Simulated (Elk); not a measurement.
# TaC: what the settings do to the optical spectrum, part 2 of 2

Settings are changed, step by step, from a base run on TaC. The cell comes from an older database entry, whose edges can differ from later determinations, mostly by under a per cent.

Elk 11.2.3 (patched build); DFT, LDA, all-electron APW+lo, Dirac cores, scalar-relativistic bands, independent-particle optical response without local fields.

So far. Step 5 (Functional PBE): The Drude plasma energy along the first axis goes from 8.39 to 8.44 eV, at 1.3 times the base run's time with the bands' step included (this step alone took 2.7 s, against 2.5 s). Step 7 (Functional TB-mBJ): The Drude plasma energy along the first axis goes from 8.39 to 8.67 eV, at 4.2 times the base run's time with the bands' step included (this step alone took 2.9 s, against 2.5 s).

The database entry behind the starting cell differs from later determinations by our own check (0.1 to 0.3 % short, probably kX units), so it need not match the best structure at ambient conditions.

### 8. Ground state with TB-mBJ and spin-orbit coupling

This step: DFT, mBJ, all-electron APW+lo, Dirac cores, scalar-relativistic bands with second-variational spin-orbit coupling, ground state (Elk 11.2.3 (patched build)).

The input, elk.in:

```
tasks
  1
  120

xctype
  100 208 12

metagga
  .true.

nempty
  12

lorbcnd
  .true.

rgkmax
  7.0

spinorb
  .true.

cmagz
  .true.

swidth
  0.0018375

maxscl
  100

epsengy
  1e-05

sppath
  './'

avec
  0.000000000000 4.200861175043 4.200861175043
  4.200861175043 0.000000000000 4.200861175043
  4.200861175043 4.200861175043 0.000000000000

atoms
  2
  'Ta.in'
  1
  0.000000000000 0.000000000000 0.000000000000   0.000 0.000 0.000
  'C.in'
  1
  0.500000000000 0.500000000000 0.500000000000   0.000 0.000 0.000

ngridk
  12 12 12
```

Run with:

```sh
> OMP_NUM_THREADS=4 elk
```

Numbers of over 12 decimals in the logs are rounded to 6 here.

The log of the run:

```text
ies : 2 (C)
   atom 1                    :  -0.3222278806E-24
 total in muffin-tins        :   0.1064551811E-21
 total moment                :   0.1031155360E-21

Tran-Blaha '09 constant c :    1.215293545

RMS change in Kohn-Sham potential (target) :   0.7090515359     (   1000000.000    )
Absolute change in total energy (target)   :   0.3171207279E-01 (  0.1000000000E-04)

[... 17 loops left out ...]

┌──────────────────┐
│ Loop number : 20 │
└──────────────────┘

Energies :
 Fermi                       :     0.548921
[...]
total in muffin-tins        :    75.94703662
 total calculated charge     :    78.99995891
 total charge                :    79.00000000
 error                       :   0.4108647914E-04

Moments :
 interstitial                :   0.5409285540E-21
 muffin-tins
  species : 1 (Ta)
   atom 1                    :   0.1031158711E-21
  species : 2 (C)
   atom 1                    :   0.7197102295E-23
 total in muffin-tins        :   0.1103129734E-21
 total moment                :   0.6512415274E-21

Tran-Blaha '09 constant c :    1.215594416

┌──────────────────────────────┐
│ Self-consistent loop stopped │
└──────────────────────────────┘

Wrote STATE.OUT
[key lines of the parts left out:]
total energy                :     -15340.940609920
```

Elapsed: 5.3 min, on 4 threads of Arm Neoverse V1, shared host; peak memory 0.5 GiB; 20 min of CPU time.

Read-outs, printed or worked out from the files:

| Item | Value |
| --- | --- |
| DOS at the Fermi level | 0.9884 states/eV/cell |
| total moment | 6.51e-22 μB |

### 9. Spin-orbit coupling, TB-mBJ

Does spin-orbit coupling matter here? It needs spinor wave functions, so it costs several times more.

This step: DFT, mBJ, all-electron APW+lo, Dirac cores, scalar-relativistic bands with second-variational spin-orbit coupling, independent-particle optical response without local fields (Elk 11.2.3 (patched build)).

elk.in: that of step 8 with these lines changed.

```diff
@@ -1,4 +1,9 @@
 tasks
-  1
-  120
+  121
+
+optcomp
+  1 1
+
+intraband
+  .true.
 
@@ -26,9 +31,7 @@
 swidth
-  0.0018375
+  0.0055124
 
-maxscl
-  100
-
-epsengy
-  1e-05
+wplot
+  400 100 0
+  0.0 0.58799
```

Run with:

```sh
> OMP_NUM_THREADS=4 elk
```

The log of the run:

```text
┌─────────────────────────────────┐
│ Elk code version 11.2.3 started │
└─────────────────────────────────┘

Info(readinput): parameters set by metagga option
 lmaxi : 2
 gmaxvr :    16.00000000
 nrmtscf :    3.000000000
 msmgmt : 4
 epspot :    1000000.000
 epsengy :   0.1000000000E-05
 rminall :   0.1000000000E-04

┌────────────────────┐
│ Current task : 121 │
└────────────────────┘

Warning(chksvso): spin-orbit splittings by the second variation are low [figures from our tests cut]: local-orbitals by j (lorbdm 7 and 8, zora) mend levels alone
Info(checkmt): changed muffin-tin radius of species 1 (Ta) from   2.8000 to   2.5266
Info(checkmt): changed muffin-tin radius of species 2 (C) from   1.8000 to   1.6243

Info(dielectric):
 dielectric tensor written to EPSILON_ij.OUT
 optical conductivity written to SIGMA_ij.OUT
 plasma frequency written to PLASMA_ij.OUT
 for components
  i = 1, j = 1

┌──────────────────┐
│ Elk code stopped │
└──────────────────┘
```

The job ended after 9.6 s (4 threads; peak memory 0.02 GiB).

Read-outs, printed or worked out from the files:

- Drude plasma energy, first axis: 8.597 eV

TB-mBJ gaps from this build of Elk lie 0.1 to 0.25 eV off published all-electron values in test cases.

The Im ε has structure finer than the step of the table below, so its rows give means over 1 eV, whole bins alone (the curve runs from 0.32 to 16.0 eV). Peaks (eV: height): functional TB-mBJ 4.6: 14.6, 5.5: 12.8, 6.8: 9.88, 7.5: 10.0, 9.1: 9.07, 10.4: 6.05; spin-orbit coupling, TB-mBJ 1.5: 15.5, 4.6: 15.4, 5.4: 13.3, 6.9: 10.1, 7.4: 9.47, 10.1: 5.66.

The runs together. Table of Im ε by photon energy; means over each step:

| photon energy (eV) | functional TB-mBJ | spin-orbit coupling, TB-mBJ |
| --- | --- | --- |
| 1 | 28.0 | 27.6 |
| 2 | 8.73 | 9.16 |
| 3 | 6.36 | 6.43 |
| 4 | 9.35 | 9.73 |
| 5 | 12.5 | 12.5 |
| 6 | 9.60 | 9.73 |
| 7 | 9.02 | 9.05 |
| 8 | 7.50 | 7.52 |
| 9 | 7.57 | 7.45 |
| 10 | 5.02 | 5.14 |
| 11 | 4.38 | 4.50 |
| 12 | 4.64 | 4.47 |
| 13 | 3.54 | 3.53 |
| 14 | 2.35 | 2.35 |
| 15 | 2.02 | 2.02 |

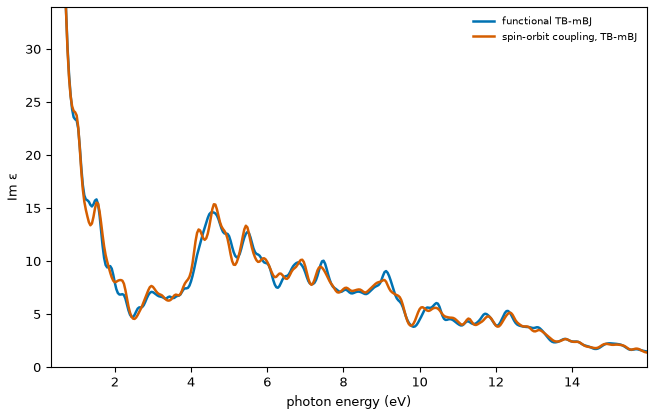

Im ε against photon energy. Below 1 eV the curve runs off the scale.

Against “functional TB-mBJ”: The Drude plasma energy along the first axis goes from 8.67 to 8.60 eV, at 6.2 times that run's time with the bands' step included (this step alone took 9.6 s, against 2.9 s).

### 10. The ladder

Times include the step that made the bands; memory is that of the last step alone.

Times are for 4 threads of Arm Neoverse V1, shared host. The series side by side:

| no. | run | Drude plasma energy, first axis (eV) | time | memory (GiB) |
| --- | --- | --- | --- | --- |
| 1 | independent particles | 8.386 | 13 s | 0.02 |
| 2 | functional PBE | 8.442 | 16 s | 0.02 |
| 3 | functional TB-mBJ | 8.667 | 54 s | 0.03 |
| 4 | spin-orbit coupling, TB-mBJ | 8.597 | 5.5 min | 0.02 |

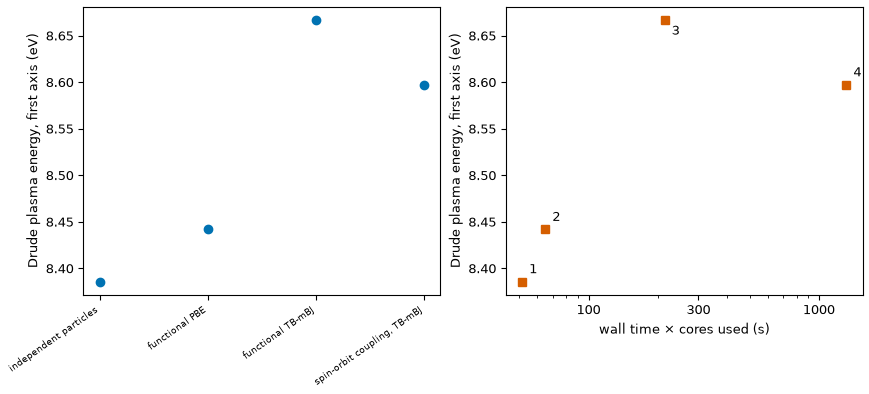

The series as plots; the last panel sets the first result against cost, with the runs numbered as in the table.

### 11. Results

```json
{"Drude plasma energy, first axis": "8.39 eV"}
```

The Drude plasma energy along the first axis moves most in “functional TB-mBJ” (+3 %). It changes by under 1 % in “spin-orbit coupling, TB-mBJ, against functional TB-mBJ” and “functional PBE”. Along x the bare Drude plasma energy is 8.4 eV; Re ε first rises through zero at 2.52 eV, far lower, because interband transitions screen the carriers. Im ε is 5.6 there, so the loss peak at that energy is weak. Across the runs of step 10 the Drude plasma energy, first axis runs from 8.39 eV (independent particles) to 8.67 eV (functional TB-mBJ), while the wall time spans a factor of 26. The carriers' damping of 0.15 eV is typed, not computed; at 0.8 eV the carriers give 80 % of Im ε along the first axis; the rest comes from the sum over bands, which at low energy also holds close bands and the noise of the mesh. Spin-orbit coupling is left out of the base run although heavy atoms are present. In the base run the sum runs over mesh points 0.20 Å⁻¹ apart with no interpolation, so peaks are partly noise of the mesh, and the Drude plasma energy, a sum over the Fermi surface, isn't converged.

[Machine, clock and banner lines and Python warnings are left out of the logs.]

[Logs are printed without paths, hosts, clocks, repeated set-up lines and the standing remarks that a program may print on its own settings, such as how far it seeks lower states.]

[Hosts, paths, dates, database ids (printed as entryN), source tags and the programs' standing remarks are cut or masked in the printed files.]
